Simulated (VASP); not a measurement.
# The band structure of FeSb₂ by spin

FeSb₂ in the orthorhombic space group Pnnm, a = 5.823 Å, b = 6.523 Å and c = 3.194 Å. Calculated in VASP with the PBEsol functional (6 × 6 × 10 k-points). The cell of 6 atoms carries a moment of 0.76 μB. Zero is the Fermi level, the same for both spins.

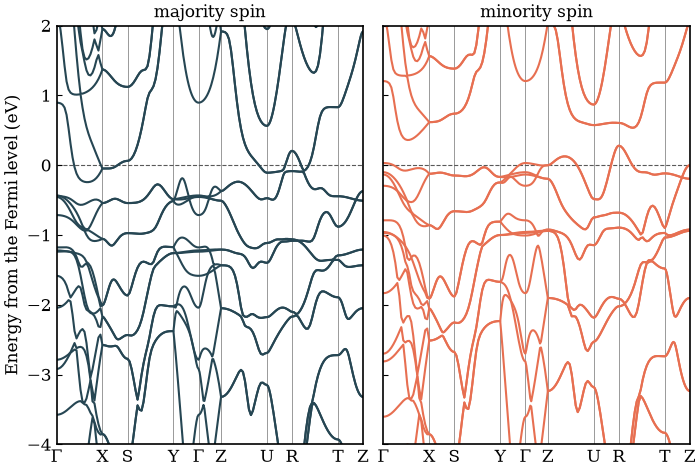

Two majority bands cross the Fermi level. Two minority bands cross the Fermi level. The bands are those of this one magnetic state; whether another order of the moments lies lower isn't tested here. Spin–orbit coupling is left out; with Sb in the crystal it would split and shift some of these bands, gaps included.

Measured cost: 7.4 min on 4 MPI ranks of AMD EPYC 9R45 (Zen 5), shared host (VASP, SCF and bands, PBEsol, spin-polarised, FeSb2, 6 atoms, k-mesh 6×6×10, cutoff 400 eV).
